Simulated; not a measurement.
**Run report: Al$_{2}$Ru, single-point calculation**

System: Al$_{2}$Ru (6 atoms in the cell).
Method: DFT LDA, scalar-relativistic, plane waves, PAW, no spin polarisation.

The structure derives from a Materials Project entry. Figures and captions count atoms from 1; the log counts them from 0 in places.

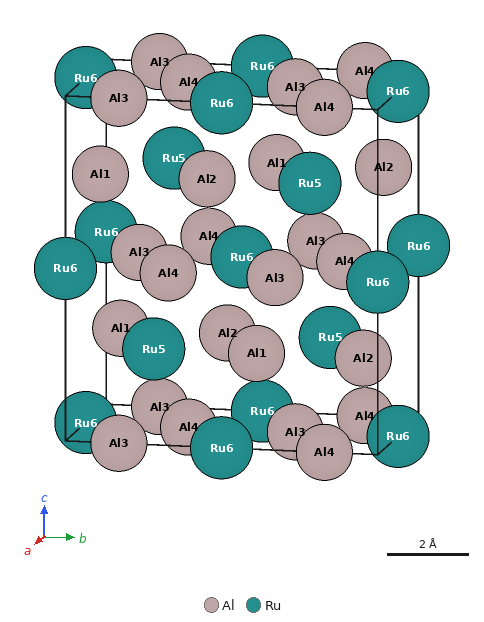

**Figure 1.** The structure (spheres-only view of the cell 4 times as large as that of the calculation, set on its symmetry axes, seen slightly off an axis; atoms are numbered from 1 in the order of the input). An atom can appear more than once, as a periodic image.

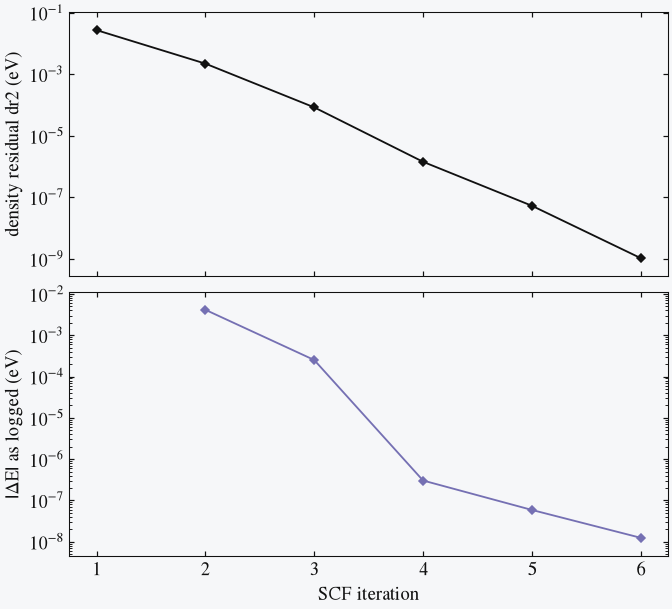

**Figure 2.** Convergence of the self-consistent field: density residual dr2 and size of the energy change against the SCF iteration. The residual falls at every step.

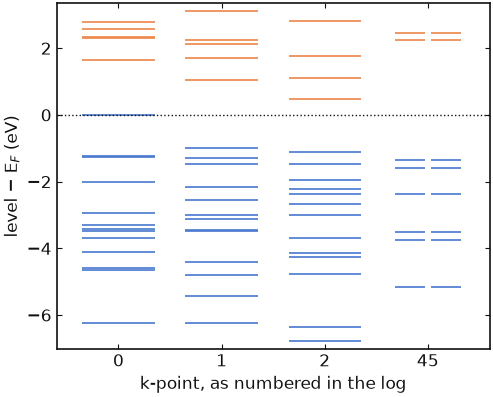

**Figure 3.** Kohn–Sham levels near the Fermi level (dotted) at the few k-points that the log prints; levels within 0.02 eV of each other stand side by side. Among these points the highest filled and lowest empty levels are 0.47 eV apart; the gap on the full mesh, 0.07 eV, has an edge at a point that isn't printed.

The input that produced these results follows, with the program's output.

**The input**
```yaml
crystal:
  lattice:
    - [0.0, 3.9898374997, 4.3915250777]
    - [2.3524746913, 0.0, 4.3915250777]
    - [2.3524746913, 3.9898374997, 0.0]
  atoms:
    - { symbol: Al, position: [0.07906103, 0.42093897, 0.07906103] }
    - { symbol: Al, position: [0.42093897, 0.07906103, 0.42093897] }
    - { symbol: Al, position: [0.17093897, 0.82906103, 0.17093897] }
    - { symbol: Al, position: [0.82906103, 0.17093897, 0.82906103] }
    - { symbol: Ru, position: [0.75, 0.75, 0.75] }
    - { symbol: Ru, position: [0.5, 0.5, 0.5] }
basis:
  ecutwfc: 420
kpoints:
  mp_grid: { grid: [6, 6, 6] }
hamiltonian:
  xc: lda
scf:
  occupations: { method: gaussian, width: 0.1 }
output:
  forces: true
  stress: true
  eigenvalues: true
```

Launch command:
```bash
dft run input.yaml --threads 4 --pin off --max-ram 12288MiB --backend cpu --events-out ev --progress --plain --runs-dir out
```

**Output**
```
Engine: dft, x86_64-unknown-linux-gnu
Pseudopotentials: kind: paw
Pseudopotential: Al, paw, valence charge 3, recommended cutoff 420 eV (normal), Al.paw
Pseudopotential: Ru, paw, valence charge 16, recommended cutoff 420 eV (normal), Ru.paw
Functional definition: SPW92
  exchange = slater_x
  correlation = pw_c
Crystal: 6 atoms, lattice volume = 82.438 Å³
Basis set: ecut = 420 eV, 1625 PW (Γ)
Bands: 28, of which v1, the nominal top of the filled ones, is band 22 counted from 1 (21 counted from 0)
Symmetry: 8 space group operations
Space group: Fddd (ITA 70), of the structure as read, at distance tolerance 4.4e-5 Å
k-points: 46 of 216
Non-local potential: Al, projectors of the file, l = 0: 2, l = 1: 2, l = 2: 1
Non-local potential: Ru, projectors of the file, l = 0: 3, l = 1: 2, l = 2: 2, l = 3: 1
PAW form: soft (Blöchl's): semilocal exchange-correlation on the pseudo side does not see the compensation charge
PAW frozen core: Al, regenerated for the run's functional, and the local potential with it (the file was generated under x = pbe(κ = 0.804, μ = 0.2195149727645171), c = pbe(β = 0.06672455060314922))
PAW frozen core: Ru, regenerated for the run's functional, and the local potential with it (the file was generated under x = pbe(κ = 0.804, μ = 0.2195149727645171), c = pbe(β = 0.06672455060314922))
PAW one-centre angular grid: Al, 110 points (default); XC on 64 Gauss nodes
PAW one-centre angular grid: Ru, 590 points (default); XC on 64 Gauss nodes
Initial density: superposition of atomic densities (neutral atoms: chi_scale 0, normalization atom), corrected by the library's trained network
Initial wavefunctions: pseudopotential atomic-orbital guess
Functional: x = slater, c = lda
SCF iter   1: F=—  HF=-13572.308295 eV  |F-HF|=—  |Δ(HF+E_count)|=         —  Δρ=6.30e-3  dr2=2.71e-2  ethr=1.77e-3  ⟨swp⟩=6.5  Hψ=5897  notcnv=0
preconditioner: auto → none  [insulator: Δε(μ)=0.129 eV  Ē_g=6.508 eV  σ=0.100 eV  W_gap=0.63  n_scr=16 (ndim 8)  ℏωp=21.6 eV  f_vac=0.000  D(μ)=0.10/eV (n_scr^D=0)  ε∞_Penn≈12.1]
SCF iter   2: F=—  HF=-13572.304148 eV  |F-HF|=—  |Δ(HF+E_count)|=   4.15e-3  Δρ=2.49e-3  dr2=2.21e-3  ethr=6.15e-5  ⟨swp⟩=1.6  Hψ=2092  notcnv=0
SCF iter   3: F=—  HF=-13572.303896 eV  |F-HF|=—  |Δ(HF+E_count)|=   2.52e-4  Δρ=5.37e-4  dr2=8.39e-5  ethr=5.01e-6  ⟨swp⟩=1.7  Hψ=1719  notcnv=0
SCF iter   4: F=—  HF=-13572.303896 eV  |F-HF|=—  |Δ(HF+E_count)|=   3.03e-7  Δρ=4.42e-5  dr2=1.43e-6  ethr=1.91e-7  ⟨swp⟩=2.5  Hψ=1907  notcnv=0
iter 5 did not close the SCF: its close was put off for the readings that it lacked (scf_convergence_deferred on its scf_iter line)
SCF iter   5: F=-13572.303896 eV  HF=-13572.303896 eV  |F-HF|=2.69e-8  |Δ(HF+E_count)|=   5.87e-8  Δρ=8.95e-6  dr2=5.33e-8  ethr=3.26e-9  ⟨swp⟩=2.1  Hψ=2034  notcnv=0
SCF iter   6: F=-13572.303896 eV  HF=-13572.303896 eV  |F-HF|=8.91e-11  |Δ(HF+E_count)|=   1.24e-8  Δρ=1.74e-6  dr2=1.06e-9  ethr=1.21e-10  ⟨swp⟩=5.6  Hψ=5282  notcnv=0
SCF 1 converged in 6 iterations: F = -13572.303896 eV  dr2 = 1.06e-9
  greatest PAW one-centre occupation: 0.999 electrons in one spin orbital (limit 2), on the Ru atom at site 5 (counted from 0), in its partial waves of l = 0
SCF converged after 6 iterations
Free energy (F): -13572.303896 eV
Harris-Foulkes:  -13572.303896 eV  (|F-HF|=8.91e-11)
Internal energy: -13572.303232 eV  (E = F + TS)
E sigma→0 (E₀):  -13572.303564 eV
Entropy (-TS):   -0.000664 eV (-0.111 meV/atom)
Fermi energy:    13.934631 eV
--- Per-component energies (eV) ---
  E_band       = -296.494576
  E_kinetic    = 1133.806305
  E_local      = -4217.401307  (includes V_loc(G=0)·N_el)
  E_nonlocal   = 742.241003
  E_hartree    = 1557.362530
  E_xc         = -541.793750
  E_vxc        = -601.873008  (∫ρ·V_xc dr)
  E_paw        = -8457.975957  (= ΣΔE_a)
  E_vpaw       = -467.993696  (= ΣTr[D̂ρ^β])
  E_aug_tail   = -0.000473  (compensation charges beyond the density's cutoff)
  E_ewald      = -3789.907819
  E_core_change = 1.366236  (= ΣΔE_core)
  E_smearing   = -0.000664  (= −TS)
  E_closure    = 0.000000  (closes the sum)
  Σ components = -13572.303896   (vs F -13572.303896, Δ=0.00e0)
--- Forces (eV/Å), atoms counted from 1 ---
  atom   1  Al     0.00000000    -0.05616420     0.00000000
  atom   2  Al    -0.00000000     0.05616420     0.00000000
  atom   3  Al     0.00000000     0.05616420     0.00000000
  atom   4  Al    -0.00000000    -0.05616420     0.00000000
  atom   5  Ru    -0.00000000     0.00000000     0.00000000
  atom   6  Ru     0.00000000     0.00000000     0.00000000
  max |Σ_I F_I| component: 1.39e-17 eV/Å
--- Stress (GPa, compression-positive) ---
       -4.889588       0.000000       0.000000
        0.000000      -4.132664       0.000000
        0.000000       0.000000      -5.120718
  P = ⅓ Tr σ = -4.7143 GPa (-47.143 kbar)
--- Band table (eV; the first three rows and the last of 46) ---
  k-point 0: bands = ["-58.5015", "-58.4887", "-28.6929", "-28.6084", "-28.6067", "-28.5618", "-28.5503", "-28.5406", "2.8995", "7.6932", "9.2765", "9.3311", "9.8105", "10.2523", "10.4636", "10.5028", "10.6464", "10.9951", "11.9266", "12.6809", "12.7070", "13.9244", "15.5692", "16.2309", "16.2744", "16.5180", "16.7142", "17.3324"]
  k-point 1: bands = ["-58.5008", "-58.4894", "-28.6902", "-28.6208", "-28.5976", "-28.5620", "-28.5504", "-28.5410", "3.2259", "7.6860", "8.5159", "9.1400", "9.5356", "10.4519", "10.4923", "10.8133", "10.9348", "11.3717", "11.7729", "12.4585", "12.6514", "12.9448", "14.9872", "15.6396", "16.0459", "16.1882", "17.0483", "17.8122"]
  k-point 2: bands = ["-58.4993", "-58.4909", "-28.6837", "-28.6340", "-28.5932", "-28.5608", "-28.5510", "-28.5419", "4.1622", "7.1538", "7.5784", "9.1722", "9.6895", "9.7927", "10.2576", "10.9226", "11.2502", "11.5711", "11.7210", "11.9891", "12.4712", "12.8156", "14.3973", "15.0442", "15.7016", "16.7616", "17.6805", "18.5859"]
  k-point 45: bands = ["-58.4951", "-58.4951", "-28.6513", "-28.6513", "-28.5924", "-28.5924", "-28.5384", "-28.5384", "4.8258", "4.8258", "8.7616", "8.7616", "10.1919", "10.1919", "10.4342", "10.4342", "11.5730", "11.5730", "12.3346", "12.3346", "12.5823", "12.5823", "16.1848", "16.1848", "16.3753", "16.3753", "17.5597", "17.5597"]
```

**Key numbers**

| quantity | value |
| --- | --- |
| outcome | converged |
| space group (tolerance 0.01 Å) | Fddd (70) |
| electrons treated | 44 |
| free energy | −13572.3039 eV |
| Fermi energy | 13.935 eV |
| gap on the k-point mesh | 0.07 eV |
| pressure | −4.71 GPa |
| largest force (length of the vector) | 0.056 eV/Å |
| hardware | 4 threads of Intel Xeon (Granite Rapids), 192 GiB of memory available, shared host |
| wall time | 0.99 s (CPU time 3.1 s) |
| peak memory | 0.46 GiB |
